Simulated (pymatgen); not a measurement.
# NaRu₂O₄: powder lines when the lattice is scaled

NaRu₂O₄ in the orthorhombic space group Pnma, a = 9.390 Å, b = 2.779 Å and c = 11.168 Å (computed by DFT). Kinematic patterns for Mo Kα radiation (0.7107 Å), computed for this cell and for copies with all axes scaled by +0.5 % and +2.0 %.

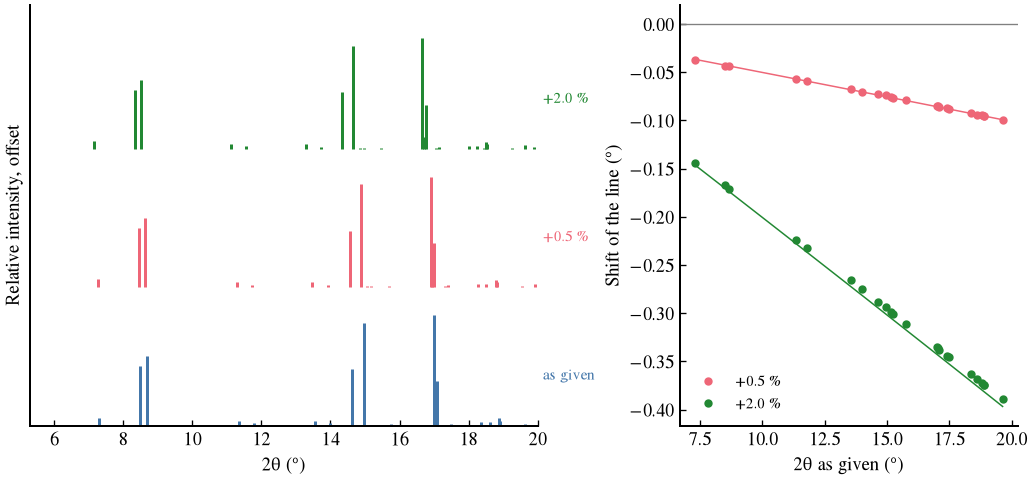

When every axis grows by 2.0 %, (002) at 7.30° moves by −0.14° and (304) at 19.64° by −0.39°. Differentiating Bragg's law gives Δ(2θ) = −2 tan θ · Δd/d (the curves on the right), so the same strain shifts lines at high angles most. That's why lattice constants are best taken from them. The structure is taken as given: this run doesn't tell whether it is the form that the compound takes at room conditions.

What the underlying runs cost (pymatgen, X-ray powder pattern, NaRu2O4): 3 runs, 2.6 to 2.7 s each, on 1 thread of Arm Neoverse N1, shared host.
